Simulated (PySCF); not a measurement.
# Single-point calculation of GaH₂O₂F

- system: GaH₂O₂F, SMILES [OH][Ga]([OH])[F]
- method: B3PW91/def2-SVPD, RKS, COSMO solvent water (PySCF 2.14.0)

The geometry comes from this level: PBE0-D4/def2-TZVP.

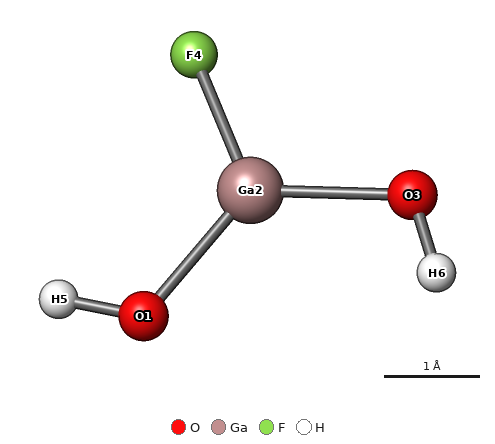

**Figure 1.** The structure (ball-and-stick view, seen at a tilt; atoms are numbered from 1 in the order of the input). Sticks mark near contacts. Bond lengths as drawn: F–Ga 1.74 Å, Ga–O 1.76 to 1.77 Å and H–O 0.96 Å.

**Results in brief**

- outcome: converged
- total energy: −2175.966950 hartree
- solvation energy: −0.019404 hartree
- basis functions: 123
- HOMO: −8.97 eV
- LUMO: −1.39 eV
- dipole moment: 2.35 D
- hardware: 1 thread of Intel Xeon @ 2.70GHz, 189 GiB of memory available, shared host
- wall time: 39 s
- peak memory: 0.58 GiB

**The input (job.py)**
```python
from pyscf import gto, dft, solvent

mol = gto.M(
    atom='start.xyz',
    basis='def2-svpd',
    max_memory=1860,
    verbose=4,
)

ks = dft.RKS(mol, xc='b3pw91')
ks = ks.density_fit()
ks = ks.PCM()
ks.with_solvent.method = 'COSMO'
ks.with_solvent.eps = 78.3553  # water
ks.kernel()

e_final = ks.e_tot
print('E = %.10f Eh' % e_final)
ks.analyze()
```

**File start.xyz**
```
6
FGaH2O2
O     -0.297200     1.351000    -0.574800
Ga    -0.068200    -0.342400    -0.117600
O      0.794400    -0.842300     1.335300
F     -0.722600    -1.588800    -1.144800
H     -0.788800     1.459000    -1.392800
H      1.124200    -0.100400     1.848500
```

Launched with:
```bash
OMP_NUM_THREADS=1 python job.py
```

**The program's output**
```
PySCF version 2.14.0

[INPUT] num. atoms = 6
[INPUT] num. electrons = 58
[INPUT] charge = 0
[INPUT] spin (= nelec alpha-beta = 2S) = 0
[INPUT] symmetry False subgroup None
[INPUT] Mole.unit = angstrom
[INPUT] Symbol           X                Y                Z      unit          X                Y                Z       unit  Magmom
[INPUT]  1 O     -0.297200000000   1.351000000000  -0.574800000000 AA   -0.561626604221   2.553019994287  -1.086214576400 Bohr   0.0
[INPUT]  2 Ga    -0.068200000000  -0.342400000000  -0.117600000000 AA   -0.128879321695  -0.647042225051  -0.222231792249 Bohr   0.0
[INPUT]  3 O      0.794400000000  -0.842300000000   1.335300000000 AA    1.501198433354  -1.591716314721   2.523351294132 Bohr   0.0
[INPUT]  4 F     -0.722600000000  -1.588800000000  -1.144800000000 AA   -1.365516097611  -3.002396866709  -2.163358467402 Bohr   0.0
[INPUT]  5 H     -0.788800000000   1.459000000000  -1.392800000000 AA   -1.490615967057   2.757110415740  -2.632010546294 Bohr   0.0
[INPUT]  6 H      1.124200000000  -0.100400000000   1.848500000000 AA    2.124430109236  -0.189728502906   3.493158741259 Bohr   0.0

nuclear repulsion = 297.914371449387
number of shells = 49
number of NR pGTOs = 199
number of NR cGTOs = 123
basis = def2-svpd
ecp = {}

******** <class 'pyscf.solvent._attach_solvent.PCMDFRKS'> ********
method = PCMDFRKS
initial guess = minao
damping factor = 0
level_shift factor = 0
DIIS = <class 'pyscf.scf.diis.CDIIS'>
diis_start_cycle = 1
diis_space = 8
diis_damp = 0
SCF conv_tol = 1e-09
SCF conv_tol_grad = None
SCF max_cycles = 50
direct_scf = False
XC library pyscf.dft.libxc version 7.0.0
    S. Lehtola, C. Steigemann, M. J.T. Oliveira, and M. A.L. Marques.,  SoftwareX 7, 1–5 (2018)
XC functionals = b3pw91
radial grids:
    Treutler-Ahlrichs [JCP 102, 346 (1995); DOI:10.1063/1.469408] (M4) radial grids

becke partition: Becke, JCP 88, 2547 (1988); DOI:10.1063/1.454033
pruning grids: <function nwchem_prune>
grids dens level: 3
symmetrized grids: False
atomic radii adjust function: <function treutler_atomic_radii_adjust>
small_rho_cutoff = 0
******** <class 'pyscf.solvent.pcm.PCM'> (In testing) ********

WARN: PCM is an experimental feature. It is still in testing.
Features and APIs may be changed in the future.

lebedev_order = 29 (302 grids per sphere)
eps = 78.3553
frozen = False
Set gradient conv threshold to 3.16228e-05
Initial guess from minao.
tot grids = 82952
******** <class 'pyscf.df.df.DF'> ********
auxbasis = def2-svp-jkfit
PCM E_diel = -0.000566517965039836
Solvent Energy = -0.000566517965039836
init E= -2175.53809856991
  HOMO = -0.426303214087957  LUMO = -0.107678981291254  gap/eV = 8.67021
PCM E_diel = -0.0336449425741218
Solvent Energy = -0.0336449425741218
cycle= 1 E= -2175.70614296978  delta_E= -0.168  |g|= 1.23  |ddm|= 3.12
  HOMO = -0.169775362636858  LUMO = -0.0155743438019904  gap/eV = 4.19602
PCM E_diel = -0.00944566131700066
Solvent Energy = -0.00944566131700066
cycle= 2 E= -2175.0923003453  delta_E= 0.614  |g|= 2.21  |ddm|= 3.38
  HOMO = -0.34256713717853  LUMO = -0.0560020840734325  gap/eV = 7.79783
PCM E_diel = -0.0195955129398791
Solvent Energy = -0.0195955129398791
cycle= 3 E= -2175.96501809749  delta_E= -0.873  |g|= 0.0996  |ddm|= 2.31
  HOMO = -0.323848385816069  LUMO = -0.0504389606474263  gap/eV = 7.43985
PCM E_diel = -0.0194563926296111
Solvent Energy = -0.0194563926296111
cycle= 4 E= -2175.96570895047  delta_E= -0.000691  |g|= 0.0884  |ddm|= 0.157
  HOMO = -0.329465795970445  LUMO = -0.0508635722583755  gap/eV = 7.58115
PCM E_diel = -0.0193930904487627
Solvent Energy = -0.0193930904487627
cycle= 5 E= -2175.96692310074  delta_E= -0.00121  |g|= 0.0134  |ddm|= 0.0619
  HOMO = -0.329525761984301  LUMO = -0.0510944121755261  gap/eV = 7.57650
PCM E_diel = -0.0194177914564325
Solvent Energy = -0.0194177914564325
cycle= 6 E= -2175.96694773113  delta_E= -2.46e-05  |g|= 0.00391  |ddm|= 0.0109
  HOMO = -0.329612926273569  LUMO = -0.0510108085896532  gap/eV = 7.58115
PCM E_diel = -0.0193991830344492
Solvent Energy = -0.0193991830344492
cycle= 7 E= -2175.96694972493  delta_E= -1.99e-06  |g|= 0.000658  |ddm|= 0.0032
  HOMO = -0.329678523310543  LUMO = -0.051040662879283  gap/eV = 7.58212
PCM E_diel = -0.0194038535131525
Solvent Energy = -0.0194038535131525
cycle= 8 E= -2175.96694976388  delta_E= -3.9e-08  |g|= 0.000437  |ddm|= 0.000784
  HOMO = -0.329693029873476  LUMO = -0.0510442808538452  gap/eV = 7.58242
PCM E_diel = -0.0194039076245497
Solvent Energy = -0.0194039076245497
cycle= 9 E= -2175.96694979966  delta_E= -3.58e-08  |g|= 3.22e-05  |ddm|= 0.000394
  HOMO = -0.329691499057005  LUMO = -0.0510426766301668  gap/eV = 7.58242
PCM E_diel = -0.0194042619755451
Solvent Energy = -0.0194042619755451
cycle= 10 E= -2175.96694979986  delta_E= -2.08e-10  |g|= 4.97e-06  |ddm|= 3.4e-05
  HOMO = -0.329691386406371  LUMO = -0.0510432032814481  gap/eV = 7.58240
```

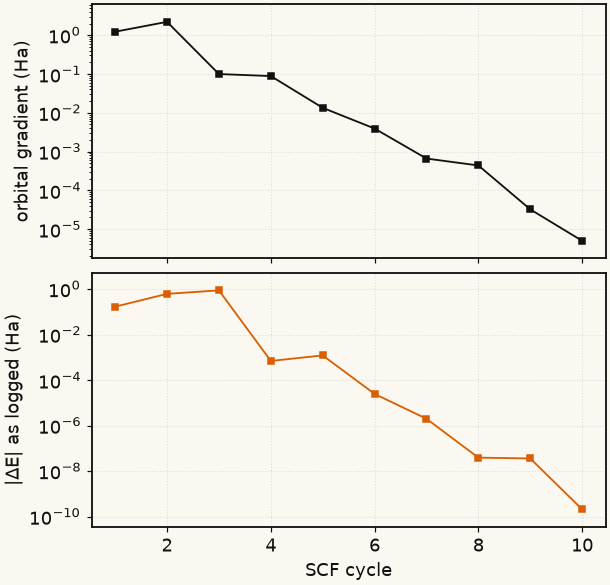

**Figure 2.** Convergence of the self-consistent field: orbital gradient and size of the energy change against the SCF cycle. The residual falls almost steadily, with no more than small rises.

```
PCM E_diel = -0.0194042085081651
Solvent Energy = -0.0194042085081651
Extra cycle  E= -2175.96694979988  delta_E= -1.64e-11  |g|= 5.06e-06  |ddm|= 1.14e-05
converged SCF energy = -2175.96694979988
E = -2175.9669497999 Eh
**** SCF Summaries ****
Total Energy =                       -2175.966949799880695
Nuclear Repulsion Energy =             297.914371449386692
One-electron Energy =                -3625.127381908109328
Two-electron Energy =                 1151.265464867349920
Two-electron Coulomb Energy =         1254.725495691034666
DFT Exchange-Correlation Energy =     -103.460030823684804
HOMO-LUMO gap [eV] =                     7.582403274783924
**** MO energy ****
MO #1   energy= -372.528883394423  occ= 2
MO #2   energy= -45.9308914310554  occ= 2
MO #3   energy= -40.6960439564275  occ= 2
MO #4   energy= -40.6911447199931  occ= 2
MO #5   energy= -40.6905144120822  occ= 2
MO #6   energy= -24.6600059519196  occ= 2
MO #7   energy= -19.1433191373689  occ= 2
MO #8   energy= -19.141364386252   occ= 2
MO #9   energy= -5.54086704555433  occ= 2
MO #10  energy= -3.83117880974734  occ= 2
MO #11  energy= -3.8220847609609   occ= 2
MO #12  energy= -3.82022206286111  occ= 2
MO #13  energy= -1.13936151441544  occ= 2
MO #14  energy= -0.999169060428528 occ= 2
MO #15  energy= -0.991400171955317 occ= 2
MO #16  energy= -0.877319097455283 occ= 2
MO #17  energy= -0.875878213935346 occ= 2
MO #18  energy= -0.87305970377641  occ= 2
MO #19  energy= -0.862505010803361 occ= 2
MO #20  energy= -0.860459065056622 occ= 2
MO #21  energy= -0.529395712541353 occ= 2
MO #22  energy= -0.49472234032151  occ= 2
MO #23  energy= -0.457002664694867 occ= 2
MO #24  energy= -0.414297962760332 occ= 2
MO #25  energy= -0.410329240198631 occ= 2
MO #26  energy= -0.376861529670266 occ= 2
MO #27  energy= -0.356039796395218 occ= 2
MO #28  energy= -0.348058876081011 occ= 2
MO #29  energy= -0.329691386406371 occ= 2
MO #30  energy= -0.0510432032814481 occ= 0
MO #31  energy= 0.00830815079357938 occ= 0
MO #32  energy= 0.045822954652678  occ= 0
MO #33  energy= 0.0507143105897923 occ= 0
MO #34  energy= 0.0631624718032451 occ= 0
MO #35  energy= 0.0927045907377235 occ= 0
MO #36  energy= 0.100345533150386  occ= 0
MO #37  energy= 0.103467887062484  occ= 0
MO #38  energy= 0.117292091789927  occ= 0
MO #39  energy= 0.12325570547244   occ= 0
MO #40  energy= 0.144565562420035  occ= 0
MO #41  energy= 0.156030627564427  occ= 0
MO #42  energy= 0.161754164484664  occ= 0
MO #43  energy= 0.1835413762473    occ= 0
MO #44  energy= 0.193157553561685  occ= 0
MO #45  energy= 0.210440447773503  occ= 0
MO #46  energy= 0.228165344996297  occ= 0
MO #47  energy= 0.247023251990996  occ= 0
MO #48  energy= 0.256808203219588  occ= 0
MO #49  energy= 0.263341248930446  occ= 0
MO #50  energy= 0.311031501497962  occ= 0
MO #51  energy= 0.314167657433323  occ= 0
MO #52  energy= 0.317722289673666  occ= 0
MO #53  energy= 0.329158917990398  occ= 0
MO #54  energy= 0.334657355617677  occ= 0
MO #55  energy= 0.348185322345398  occ= 0
MO #56  energy= 0.356598950256574  occ= 0
MO #57  energy= 0.369995313369113  occ= 0
MO #58  energy= 0.382096704236078  occ= 0
MO #59  energy= 0.388288024205438  occ= 0
MO #60  energy= 0.436390942520699  occ= 0
MO #61  energy= 0.44369564065294   occ= 0
MO #62  energy= 0.447161266956614  occ= 0
MO #63  energy= 0.456191887483929  occ= 0
MO #64  energy= 0.456638921605803  occ= 0
MO #65  energy= 0.470507302668299  occ= 0
MO #66  energy= 0.552628417000612  occ= 0
MO #67  energy= 0.570149449065494  occ= 0
MO #68  energy= 0.586346305559752  occ= 0
MO #69  energy= 0.594710988295422  occ= 0
MO #70  energy= 0.607979997677358  occ= 0
MO #71  energy= 0.649695642124964  occ= 0
MO #72  energy= 0.676605538143166  occ= 0
MO #73  energy= 0.686224598296185  occ= 0
MO #74  energy= 0.706877320548313  occ= 0
MO #75  energy= 0.752327484623008  occ= 0
MO #76  energy= 0.769103038516105  occ= 0
MO #77  energy= 0.775583291061677  occ= 0
MO #78  energy= 0.812020805040122  occ= 0
MO #79  energy= 0.824211404051022  occ= 0
MO #80  energy= 0.82581470083059   occ= 0
MO #81  energy= 0.881452074856993  occ= 0
MO #82  energy= 0.958054852053987  occ= 0
MO #83  energy= 0.980297943376261  occ= 0
MO #84  energy= 1.07399894191954   occ= 0
MO #85  energy= 1.10069552476226   occ= 0
MO #86  energy= 1.2062230075598    occ= 0
MO #87  energy= 1.26237563862644   occ= 0
MO #88  energy= 1.36127576371631   occ= 0
MO #89  energy= 1.46172249027872   occ= 0
MO #90  energy= 1.49111626648673   occ= 0
MO #91  energy= 1.58333633505327   occ= 0
MO #92  energy= 1.67941296406221   occ= 0
MO #93  energy= 1.71472483663981   occ= 0
MO #94  energy= 1.76221865319582   occ= 0
MO #95  energy= 1.77870761679964   occ= 0
MO #96  energy= 1.78641945512689   occ= 0
MO #97  energy= 1.78847884414158   occ= 0
MO #98  energy= 1.84640831064119   occ= 0
MO #99  energy= 1.91829533689499   occ= 0
MO #100 energy= 2.01885056742349   occ= 0
MO #101 energy= 2.07821015891447   occ= 0
MO #102 energy= 2.14362957408696   occ= 0
MO #103 energy= 2.16303468426268   occ= 0
MO #104 energy= 2.25459650504868   occ= 0
MO #105 energy= 2.28731496785587   occ= 0
MO #106 energy= 2.36738320399571   occ= 0
MO #107 energy= 2.3867938999985    occ= 0
MO #108 energy= 2.44123003765417   occ= 0
MO #109 energy= 2.81982866305503   occ= 0
MO #110 energy= 2.82293755430244   occ= 0
MO #111 energy= 2.94523513823297   occ= 0
MO #112 energy= 2.99328441657315   occ= 0
MO #113 energy= 3.01069113827165   occ= 0
MO #114 energy= 3.0204081031009    occ= 0
MO #115 energy= 3.10947130360091   occ= 0
MO #116 energy= 3.2054491496529    occ= 0
MO #117 energy= 3.33749137774526   occ= 0
MO #118 energy= 3.34728986482227   occ= 0
MO #119 energy= 3.35270584713012   occ= 0
MO #120 energy= 3.3974619456601    occ= 0
MO #121 energy= 3.53503280297632   occ= 0
MO #122 energy= 3.88530350530347   occ= 0
MO #123 energy= 3.89251643923562   occ= 0
 ** Mulliken pop on meta-lowdin orthogonal AOs  **
 ** Mulliken pop  **
pop of  0 O 1s            1.99994
pop of  0 O 2s            1.63963
pop of  0 O 3s            0.00362
pop of  0 O 4s            0.00240
pop of  0 O 2px           1.77285
pop of  0 O 2py           1.68782
pop of  0 O 2pz           1.59350
pop of  0 O 3px           0.00474
pop of  0 O 3py           0.00390
pop of  0 O 3pz           0.00428
pop of  0 O 4px           0.00116
pop of  0 O 4py           0.00150
pop of  0 O 4pz           0.00084
pop of  0 O 3dxy          0.00129
pop of  0 O 3dyz          0.00135
pop of  0 O 3dz^2         0.00141
pop of  0 O 3dxz          0.00160
pop of  0 O 3dx2-y2       0.00201
pop of  0 O 4dxy          0.00047
pop of  0 O 4dyz          0.00075
pop of  0 O 4dz^2         0.00058
pop of  0 O 4dxz          0.00072
pop of  0 O 4dx2-y2       0.00087
pop of  1 Ga 1s           1.99999
pop of  1 Ga 2s           1.99985
pop of  1 Ga 3s           1.99433
pop of  1 Ga 4s           0.66616
pop of  1 Ga 5s           0.00902
pop of  1 Ga 6s           0.00042
pop of  1 Ga 2px          1.99999
pop of  1 Ga 2py          1.99998
pop of  1 Ga 2pz          1.99999
pop of  1 Ga 3px          1.99990
pop of  1 Ga 3py          1.99993
pop of  1 Ga 3pz          1.99992
pop of  1 Ga 4px          0.30390
pop of  1 Ga 4py          0.37036
pop of  1 Ga 4pz          0.34454
pop of  1 Ga 5px          0.00756
pop of  1 Ga 5py          0.01167
pop of  1 Ga 5pz          0.01020
pop of  1 Ga 3dxy         1.99921
pop of  1 Ga 3dyz         1.99848
pop of  1 Ga 3dz^2        1.99904
pop of  1 Ga 3dxz         1.99718
pop of  1 Ga 3dx2-y2      1.99774
pop of  1 Ga 4dxy         0.00340
pop of  1 Ga 4dyz         0.00331
pop of  1 Ga 4dz^2        0.00380
pop of  1 Ga 4dxz         0.00204
pop of  1 Ga 4dx2-y2      0.00287
pop of  1 Ga 5dxy         0.00202
pop of  1 Ga 5dyz         0.00167
pop of  1 Ga 5dz^2        0.00210
pop of  1 Ga 5dxz         0.00107
pop of  1 Ga 5dx2-y2      0.00112
pop of  1 Ga 6dxy         0.00051
pop of  1 Ga 6dyz         0.00114
pop of  1 Ga 6dz^2        0.00065
pop of  1 Ga 6dxz         0.00059
pop of  1 Ga 6dx2-y2      0.00046
pop of  2 O 1s            1.99994
pop of  2 O 2s            1.63391
pop of  2 O 3s            0.00349
pop of  2 O 4s            0.00244
pop of  2 O 2px           1.77170
pop of  2 O 2py           1.67192
pop of  2 O 2pz           1.61003
pop of  2 O 3px           0.00474
pop of  2 O 3py           0.00414
pop of  2 O 3pz           0.00436
pop of  2 O 4px           0.00128
pop of  2 O 4py           0.00142
pop of  2 O 4pz           0.00108
pop of  2 O 3dxy          0.00177
pop of  2 O 3dyz          0.00190
pop of  2 O 3dz^2         0.00100
pop of  2 O 3dxz          0.00108
pop of  2 O 3dx2-y2       0.00214
pop of  2 O 4dxy          0.00066
pop of  2 O 4dyz          0.00119
pop of  2 O 4dz^2         0.00035
pop of  2 O 4dxz          0.00085
pop of  2 O 4dx2-y2       0.00022
pop of  3 F 1s            1.99996
pop of  3 F 2s            1.84777
pop of  3 F 3s            0.00270
pop of  3 F 4s            0.00199
pop of  3 F 2px           1.91073
pop of  3 F 2py           1.86518
pop of  3 F 2pz           1.88541
pop of  3 F 3px           0.00298
pop of  3 F 3py           0.00239
pop of  3 F 3pz           0.00273
pop of  3 F 4px           0.00113
pop of  3 F 4py           0.00120
pop of  3 F 4pz           0.00140
pop of  3 F 3dxy          0.00108
pop of  3 F 3dyz          0.00171
pop of  3 F 3dz^2         0.00079
pop of  3 F 3dxz          0.00074
pop of  3 F 3dx2-y2       0.00086
pop of  3 F 4dxy          0.00077
pop of  3 F 4dyz          0.00135
pop of  3 F 4dz^2         0.00041
pop of  3 F 4dxz          0.00048
pop of  3 F 4dx2-y2       0.00062
pop of  4 H 1s            0.61858
pop of  4 H 2s            0.01378
pop of  4 H 2px           0.00318
pop of  4 H 2py           0.00227
pop of  4 H 2pz           0.00266
pop of  4 H 3px           0.00031
pop of  4 H 3py           0.00050
pop of  4 H 3pz           0.00039
pop of  5 H 1s            0.61613
pop of  5 H 2s            0.01367
pop of  5 H 2px           0.00306
pop of  5 H 2py           0.00244
pop of  5 H 2pz           0.00252
pop of  5 H 3px           0.00022
pop of  5 H 3py           0.00067
pop of  5 H 3pz           0.00026
 ** Mulliken atomic charges  **
charge of    0O =     -0.72723
charge of    1Ga =      1.26389
charge of    2O =     -0.72162
charge of    3F =     -0.53437
charge of    4H =      0.35832
charge of    5H =      0.36102
Dipole moment(X, Y, Z, Debye):  0.11882,  2.34831,  0.09353
```

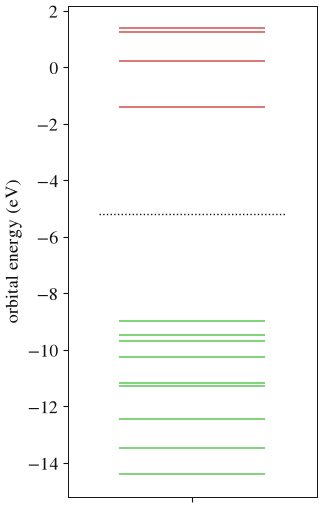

**Figure 3.** Orbital energies near the frontier; the dotted line parts filled from empty levels, and levels within 0.02 eV of each other stand side by side. Highest filled −8.97 eV, lowest empty −1.39 eV, 7.58 eV apart.
